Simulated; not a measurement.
**Single-point calculation of Al8As8H (charge +1)**

The run: single-point calculation of Al8As8H (defect cell, 17 atoms in the cell, total charge +1). Method and program: DFT, PBE, plane waves, PAW, no spin polarisation.

The structure derives from a Materials Project entry. Figures and captions count atoms from 1; the log counts them from 0 in places.

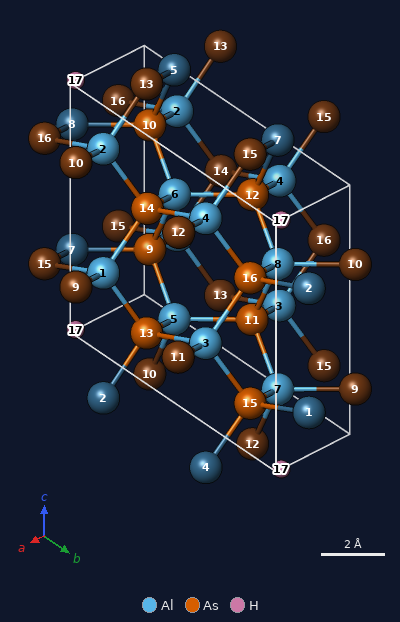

*The input geometry (ball-and-stick view of the cell of the calculation, seen slightly off an axis; neighbours outside the cell are drawn fainter; atoms are numbered from 1 in the order of the input). An atom can appear more than once, as a periodic image.*

**The input**
```yaml
crystal:
  lattice:
    - [0.0, 0.0, 6.6411715153]
    - [8.0833077197, 0.0, 0.0]
    - [-4.0416538598, 7.0003498318, 0.0]
  atoms:
    - { symbol: Al, position: [0.0186422238, 0.1672553584, 0.3345107168] }
    - { symbol: Al, position: [0.0186422238, 0.1672553584, 0.8327446416] }
    - { symbol: Al, position: [0.0249936473, 0.6666666667, 0.3333333333] }
    - { symbol: Al, position: [0.0186422238, 0.6654892832, 0.8327446416] }
    - { symbol: Al, position: [0.5145437727, 0.3312383599, 0.16561918] }
    - { symbol: Al, position: [0.514873619, 0.3333333333, 0.6666666667] }
    - { symbol: Al, position: [0.5145437727, 0.83438082, 0.16561918] }
    - { symbol: Al, position: [0.5145437727, 0.83438082, 0.6687616401] }
    - { symbol: As, position: [0.3894526802, 0.1666661758, 0.3333323516] }
    - { symbol: As, position: [0.3894526802, 0.1666661758, 0.8333338242] }
    - { symbol: As, position: [0.3964507201, 0.6666666667, 0.3333333333] }
    - { symbol: As, position: [0.3894526802, 0.6666676484, 0.8333338242] }
    - { symbol: As, position: [0.8887769867, 0.3308662389, 0.1654331194] }
    - { symbol: As, position: [0.887361987, 0.3333333333, 0.6666666667] }
    - { symbol: As, position: [0.8887769867, 0.8345668806, 0.1654331194] }
    - { symbol: As, position: [0.8887769867, 0.8345668806, 0.6691337611] }
    - { symbol: H, position: [-0.0713555355, 0.0, 0.0] }
  host:
    lattice:
      - [4.0416538598, 0.0, 0.0]
      - [-2.0208269299, 3.5001749159, 0.0]
      - [0.0, 0.0, 6.6411715153]
    atoms:
      - { symbol: Al, position: [0.3333333333, 0.6666666667, 0.0006951204] }
      - { symbol: Al, position: [0.6666666667, 0.3333333333, 0.5006951204] }
      - { symbol: As, position: [0.3333333333, 0.6666666667, 0.3753048796] }
      - { symbol: As, position: [0.6666666667, 0.3333333333, 0.8753048796] }
total_charge: 1
basis:
  ecutwfc: 420
  xc_grid: 2
kpoints:
  mp_grid: { grid: [2, 2, 2], shift: [0.0, 0.0, 0.0] }
hamiltonian:
  xc: pbe
scf:
  occupations: { method: fermi_dirac, width: 0.15 }
  algorithm: density_mixing
output:
  forces: true
  eigenvalues: true
```

Launched with:
```bash
dft run input.yaml --threads 4 --pin off --max-ram 10240MiB --backend cpu --events-out ev --progress --plain --runs-dir out
```

**Output**
```
band count auto-derived: 91 (N_el = 144.0; filled up to band 72; 89 by the electrons, moments and atoms)
Engine: dft, x86_64-unknown-linux-gnu
Pseudopotentials: kind: paw
Pseudopotential: Al, paw, valence charge 3, recommended cutoff 420 eV (normal), Al.paw
Pseudopotential: As, paw, valence charge 15, recommended cutoff 420 eV (normal), As.paw
Pseudopotential: H, paw, valence charge 1, recommended cutoff 420 eV (normal), H.paw
Functional definition: PBE
  parameter kappa = 0.804
  parameter beta = 0.06672455060314922
  exchange = pbe_x(kappa = kappa, mu = beta*pi^2/3)
  correlation = pbe_c(beta = beta)
Crystal: 17 atoms, lattice volume = 375.797 Å³
Basis set: ecut = 420 eV, 7313 PW (Γ), exchange–correlation on 90×120×120 points (8 copies of the dense FFT grid, shifted against one another)
Bands: 91, of which v1, the nominal top of the filled ones, is band 72 counted from 1 (71 counted from 0)
Symmetry: 6 space group operations
Space group: P3m1 (ITA 156), of the structure as read, at distance tolerance 7.2e-5 Å
k-points: 4 of 8
Non-local potential: Al, projectors of the file, l = 0: 2, l = 1: 2, l = 2: 1
Non-local potential: As, projectors of the file, l = 0: 2, l = 1: 2, l = 2: 3, l = 3: 1
Non-local potential: H, projectors of the file, l = 0: 2, l = 1: 1
PAW form: soft (Blöchl's): semilocal exchange-correlation on the pseudo side does not see the compensation charge
PAW one-centre angular grid: Al, 110 points (default); XC on 64 Gauss nodes
PAW one-centre angular grid: As, 590 points (default); XC on 64 Gauss nodes
PAW one-centre angular grid: H, 110 points (default); XC on 64 Gauss nodes
Initial density: superposition of atomic densities (neutral atoms scaled as one to the charged cell's electrons: chi_scale 0, normalization atom), corrected by the library's trained network
Initial wavefunctions: pseudopotential atomic-orbital guess
Functional: x = pbe(κ = 0.804, μ = 0.2195149727645171), c = pbe(β = 0.06672455060314922)
SCF iter   1: F=—  HF=-43177.492355 eV  |F-HF|=—  |Δ(HF+E_count)|=         —  Δρ=1.62e-2  dr2=1.52e0  ethr=1.77e-3  ⟨swp⟩=7.0  Hψ=1468  notcnv=0  defer=1
preconditioner: auto → LDOS  [metal: Δε(μ)=0.284 eV  Ē_g=8.551 eV  σ=0.150 eV  W_gap=0.44  n_scr=70 (ndim 8)  ℏωp=15.3 eV  f_vac=0.017  D(μ)=1.84/eV (n_scr^D=6)  β→1.0]
SCF iter   2: F=—  HF=-43177.167616 eV  |F-HF|=—  |Δ(HF+E_count)|=   3.25e-1  Δρ=8.30e-3  dr2=5.16e-1  ethr=1.06e-3  ⟨swp⟩=3.0  Hψ=815  notcnv=0  defer=11
SCF iter   3: F=—  HF=-43176.915193 eV  |F-HF|=—  |Δ(HF+E_count)|=   2.52e-1  Δρ=1.66e-3  dr2=1.86e-2  ethr=3.58e-4  ⟨swp⟩=2.2  Hψ=708  notcnv=0  defer=11
SCF iter   4: F=—  HF=-43176.905341 eV  |F-HF|=—  |Δ(HF+E_count)|=   9.85e-3  Δρ=5.46e-4  dr2=3.30e-3  ethr=1.29e-5  ⟨swp⟩=2.0  Hψ=643  notcnv=0  defer=11
SCF iter   5: F=—  HF=-43176.904835 eV  |F-HF|=—  |Δ(HF+E_count)|=   5.06e-4  Δρ=2.63e-4  dr2=6.34e-4  ethr=2.29e-6  ⟨swp⟩=2.0  Hψ=439  notcnv=0  defer=11
SCF iter   6: F=—  HF=-43176.904729 eV  |F-HF|=—  |Δ(HF+E_count)|=   1.07e-4  Δρ=1.20e-4  dr2=5.88e-5  ethr=4.40e-7  ⟨swp⟩=2.0  Hψ=430  notcnv=0  defer=11
SCF iter   7: F=—  HF=-43176.904760 eV  |F-HF|=—  |Δ(HF+E_count)|=   3.08e-5  Δρ=3.18e-5  dr2=3.58e-6  ethr=4.09e-8  ⟨swp⟩=2.0  Hψ=461  notcnv=0  defer=11
SCF iter   8: F=—  HF=-43176.904760 eV  |F-HF|=—  |Δ(HF+E_count)|=   6.59e-8  Δρ=5.73e-6  dr2=1.01e-7  ethr=2.49e-9  ⟨swp⟩=2.0  Hψ=469  notcnv=0  defer=11
SCF iter   9: F=-43176.904760 eV  HF=-43176.904760 eV  |F-HF|=1.16e-10  |Δ(HF+E_count)|=   2.73e-8  Δρ=1.41e-6  dr2=9.16e-9  ethr=6.94e-11  ⟨swp⟩=11.2  Hψ=1389  notcnv=0
SCF 1 converged in 9 iterations: F = -43176.904760 eV  dr2 = 9.16e-9
  greatest PAW one-centre occupation: 0.999 electrons in one spin orbital (limit 2), on the As atom at site 15 (counted from 0), in its partial waves of l = 2
```

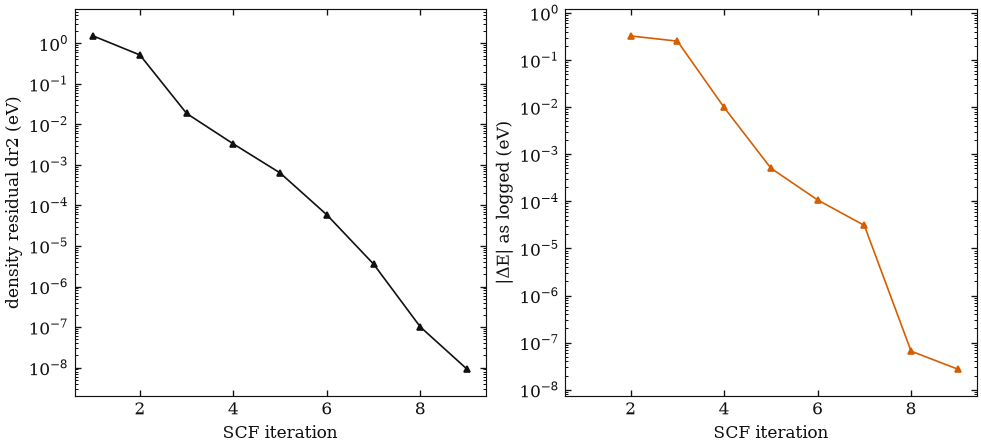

*Convergence of the self-consistent field: density residual dr2 and size of the energy change against the SCF iteration.*

The residual falls at every step.

```
SCF converged after 9 iterations
Free energy (F): -43176.904760 eV
Harris-Foulkes:  -43176.904760 eV  (|F-HF|=1.16e-10)
Internal energy: -43176.729533 eV  (E = F + TS)
E sigma→0 (E₀):  -43176.817147 eV
Entropy (-TS):   -0.175226 eV (-10.307 meV/atom)
Fermi energy:    6.132618 eV
--- Per-component energies (eV) ---
  E_band       = -2181.703792
  E_kinetic    = 1007.920880
  E_local      = -17103.590092  (includes V_loc(G=0)·N_el)
  E_nonlocal   = -5280.085899
  E_hartree    = 9118.295358
  E_xc         = -948.274850
  E_vxc        = -861.616880  (∫ρ·V_xc dr)
  E_paw        = -18424.811745  (= ΣΔE_a)
  E_vpaw       = 1819.076699  (= ΣTr[D̂ρ^β])
  E_aug_tail   = -0.000819  (compensation charges beyond the density's cutoff)
  E_ewald      = -11546.182367
  E_smearing   = -0.175226  (= −TS)
  E_closure    = 0.000000  (closes the sum)
  E_deformation_potential = 12.574602  (in the stress; not in F)
  Σ components = -43176.904760   (vs F -43176.904760, Δ=0.00e0)
--- Forces (eV/Å), atoms counted from 1 ---
  atom   1  Al     0.00000000     0.04322423    -0.04904407
  atom   2  Al     0.03743328    -0.02161211    -0.04904407
  atom   3  Al     0.00000000     0.00000000     0.00266823
  atom   4  Al    -0.03743328    -0.02161211    -0.04904407
  atom   5  Al    -0.00657511    -0.00379614    -0.08405060
  atom   6  Al     0.00000000    -0.00000000    -0.07032247
  atom   7  Al     0.00657511    -0.00379614    -0.08405060
  atom   8  Al     0.00000000     0.00759228    -0.08405060
  atom   9  As    -0.00000000    -0.00257711     0.06803753
  atom  10  As    -0.00223184     0.00128855     0.06803753
  atom  11  As    -0.00000000     0.00000000     0.09976144
  atom  12  As     0.00223184     0.00128855     0.06803753
  atom  13  As    -0.04257728    -0.02458200     0.02880534
  atom  14  As    -0.00000000    -0.00000000     0.06278244
  atom  15  As     0.04257728    -0.02458200     0.02880534
  atom  16  As     0.00000000     0.04916400     0.02880534
  atom  17  H     -0.00000000     0.00000000     0.01384918
  max |Σ_I F_I| component: 1.66e-5 eV/Å
--- Band table (eV) ---
  k-point 0: bands = ["-28.5578", "-28.5567", "-28.5567", "-28.5470", "-28.5466", "-28.5466", "-28.5462", "-28.5462", "-28.5451", "-28.5091", "-28.5089", "-28.5089", "-28.5017", "-28.5017", "-28.5014", "-28.3424", "-28.3335", "-28.3335", "-28.3327", "-28.3327", "-28.3314", "-28.3232", "-28.3232", "-28.3220", "-28.3220", "-28.3033", "-28.3028", "-28.3028", "-28.2961", "-28.2961", "-28.2961", "-28.2957", "-28.2957", "-28.2957", "-28.2857", "-28.2854", "-28.2854", "-28.2850", "-28.2850", "-28.2843", "-5.7241", "-4.4228", "-4.3904", "-4.3904", "-4.2985", "-3.8190", "-3.8190", "-3.8147", "0.0877", "0.6182", "0.7554", "0.7554", "1.2632", "1.5656", "1.5656", "2.5743", "2.6940", "2.6940", "3.9313", "3.9313", "3.9717", "4.1174", "4.1531", "4.1531", "5.1788", "5.1788", "5.2286", "5.2286", "5.2427", "5.2563", "6.0381", "6.1266", "6.1266", "7.8919", "7.9549", "7.9795", "7.9795", "8.5761", "9.1728", "9.1728", "9.7444", "9.9294", "9.9294", "10.0513", "10.0513", "10.4983", "10.7073", "10.7073", "10.7379", "11.5758", "11.6102"]
  k-point 1: bands = ["-28.5575", "-28.5570", "-28.5566", "-28.5468", "-28.5467", "-28.5466", "-28.5462", "-28.5459", "-28.5454", "-28.5090", "-28.5090", "-28.5089", "-28.5017", "-28.5016", "-28.5015", "-28.3424", "-28.3335", "-28.3335", "-28.3327", "-28.3327", "-28.3314", "-28.3232", "-28.3232", "-28.3219", "-28.3219", "-28.3031", "-28.3030", "-28.3028", "-28.2961", "-28.2960", "-28.2960", "-28.2958", "-28.2958", "-28.2957", "-28.2856", "-28.2853", "-28.2852", "-28.2851", "-28.2850", "-28.2846", "-5.2914", "-5.1445", "-4.4340", "-4.4165", "-4.0877", "-3.9979", "-3.7881", "-3.7639", "0.5852", "0.9815", "1.0186", "1.0655", "1.4952", "1.8540", "2.1992", "2.8419", "2.8470", "2.8767", "2.8882", "2.8965", "3.3209", "3.4299", "3.9161", "4.2423", "4.3559", "4.3765", "4.4249", "4.4877", "5.2939", "5.3608", "5.6128", "5.6886", "7.0004", "8.4945", "8.7371", "8.9143", "8.9906", "9.3603", "9.7324", "10.3549", "10.4692", "10.7726", "10.8076", "10.8266", "10.8426", "11.0034", "11.0697", "11.0950", "11.1072", "11.1321", "11.4265"]
  k-point 2: bands = ["-28.5578", "-28.5567", "-28.5567", "-28.5469", "-28.5466", "-28.5466", "-28.5462", "-28.5462", "-28.5451", "-28.5091", "-28.5089", "-28.5089", "-28.5017", "-28.5017", "-28.5014", "-28.3424", "-28.3335", "-28.3335", "-28.3327", "-28.3327", "-28.3315", "-28.3232", "-28.3232", "-28.3220", "-28.3220", "-28.3033", "-28.3028", "-28.3028", "-28.2961", "-28.2961", "-28.2961", "-28.2957", "-28.2957", "-28.2957", "-28.2857", "-28.2854", "-28.2854", "-28.2850", "-28.2850", "-28.2843", "-5.2919", "-5.0559", "-4.1824", "-4.1824", "-4.0851", "-4.0367", "-4.0221", "-4.0221", "-0.1194", "0.7071", "0.7071", "0.7587", "0.7587", "0.7683", "2.5954", "2.7040", "3.6534", "4.3583", "4.3583", "4.4031", "4.4031", "4.4529", "4.4570", "4.4704", "4.4704", "4.5433", "4.5433", "4.5579", "5.5639", "5.5639", "5.6498", "5.6498", "5.9989", "7.9761", "8.0660", "8.0660", "8.1532", "8.1532", "8.4196", "8.6504", "8.7995", "9.3100", "9.3170", "9.3170", "9.3588", "9.3588", "10.5076", "10.5076", "10.7442", "10.7442", "11.6841"]
  k-point 3: bands = ["-28.5575", "-28.5570", "-28.5566", "-28.5468", "-28.5467", "-28.5466", "-28.5462", "-28.5459", "-28.5454", "-28.5090", "-28.5090", "-28.5089", "-28.5017", "-28.5016", "-28.5015", "-28.3424", "-28.3335", "-28.3335", "-28.3327", "-28.3327", "-28.3315", "-28.3232", "-28.3232", "-28.3219", "-28.3219", "-28.3031", "-28.3030", "-28.3028", "-28.2961", "-28.2960", "-28.2960", "-28.2958", "-28.2958", "-28.2957", "-28.2856", "-28.2853", "-28.2852", "-28.2851", "-28.2850", "-28.2846", "-4.9473", "-4.6940", "-4.6254", "-4.6128", "-4.1983", "-4.1224", "-4.0497", "-4.0388", "0.6334", "1.0457", "1.0916", "1.1021", "1.5424", "2.0292", "2.0770", "2.1065", "2.4991", "3.3135", "3.3888", "3.4099", "4.0824", "4.1832", "4.2114", "4.2251", "4.6343", "4.6379", "4.6428", "4.6708", "4.8456", "4.9714", "5.0042", "5.0219", "6.9054", "8.7817", "8.8594", "8.8929", "8.9601", "8.9677", "8.9893", "9.0175", "9.7763", "10.5683", "10.5835", "10.6344", "10.6683", "10.9373", "10.9538", "11.0202", "11.0444", "11.7721", "11.7984"]
```

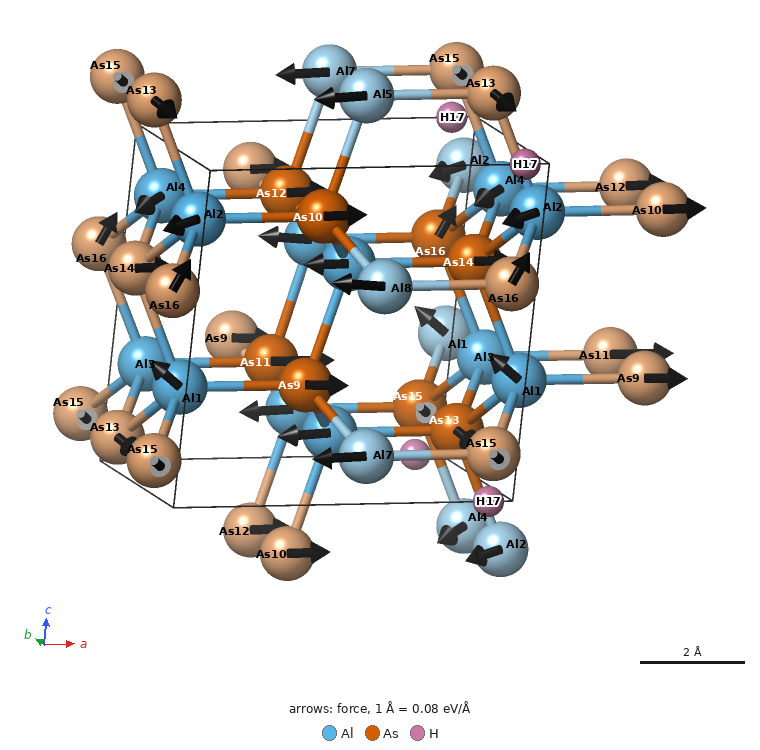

*Forces on the atoms as black arrows (ball-and-stick view of the cell of the calculation, seen slightly off an axis; neighbours outside the cell are drawn fainter; atoms are numbered from 1 in the order of the input); the smallest are left out.*

The largest act on As11 (0.10 eV/Å); Al5, Al7, Al8 (0.08 eV/Å); Al6 (0.07 eV/Å); As9, As10, As12 (0.07 eV/Å), among others. The geometry is not a stationary point of this energy.

**Key numbers**

| quantity | value |
| --- | --- |
| outcome | converged |
| electrons treated | 144 |
| free energy | −43176.9048 eV |
| Fermi energy | 6.133 eV |
| gap on the k-point mesh | none (metallic) |
| largest force (length of the vector) | 0.100 eV/Å |
| hardware | 4 threads of Oxide Virtual Turin-like (Zen 5), 32 GiB of memory available, shared host |
| wall time | 3.5 s (CPU time 10 s) |
| peak memory | 0.97 GiB |

**Notes**

Settings chosen away from the usual ones: scf.occupations.method set to fermi_dirac (from gaussian); scf.occupations.width set to 0.15 (from 0.01); scf.algorithm set to density_mixing. The cell is charged and computed with a neutralising background, so its energy and pressure depend on the cell and aren't those of a real crystal.
